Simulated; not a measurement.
# Ti(100) seen layer by layer

A slab of Ti (space group P6₃/mmc) with (100) faces, 12 atomic planes thick (a = 2.950 Å and b = 4.680 Å in the plane). The left map weighs each state by its share in the outer layers of one face and the vacuum above them, the right one by its share in a slice in the middle. Computed with PBEsol (a plane-wave cutoff of 420 eV and 12 × 8 × 1 k-points). Zero is the Fermi level.

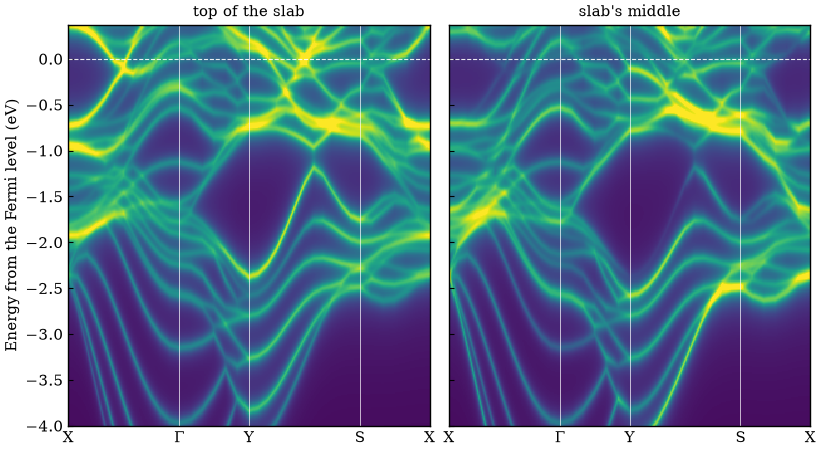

The most surface-bound level at the labelled points is the one at −0.94 eV at X, with 98 % of its weight in the two outer regions.

| point | energy (eV) | weight in the two outer regions (%) | weight in the middle region (%) |
| --- | --- | --- | --- |
| X | −0.94 | 98 | 1 |
| X | 0.37 | 96 | 2 |
| X | −0.74 | 96 | 4 |
| X | −1.91 | 90 | 1 |
| Y | −2.38 | 90 | 2 |

That is how surface states and resonances show up in a slab. With only 12 planes, though, a film level with a node in the middle can look much the same. For comparison, half of all levels shown have more than 52 % of their weight in the outer regions and more than 35 % in the middle one. In a film of 12 planes other surface states can reach the middle too and so miss this list.

For this picture levels are drawn 100 meV wide (full width at half height), and joined by number between the computed points, so a crossing can look like a narrow gap; bright means much weight. Each panel has its own colour scale. Spin–orbit coupling is left out.

The run (SCF, states at listed k-points, fields at the nuclei and DOS, PBEsol, Ti, 12 atoms, k-mesh 12×8×1, cutoff 420 eV) took 40 s on 4 threads of Arm Neoverse V2, shared host.
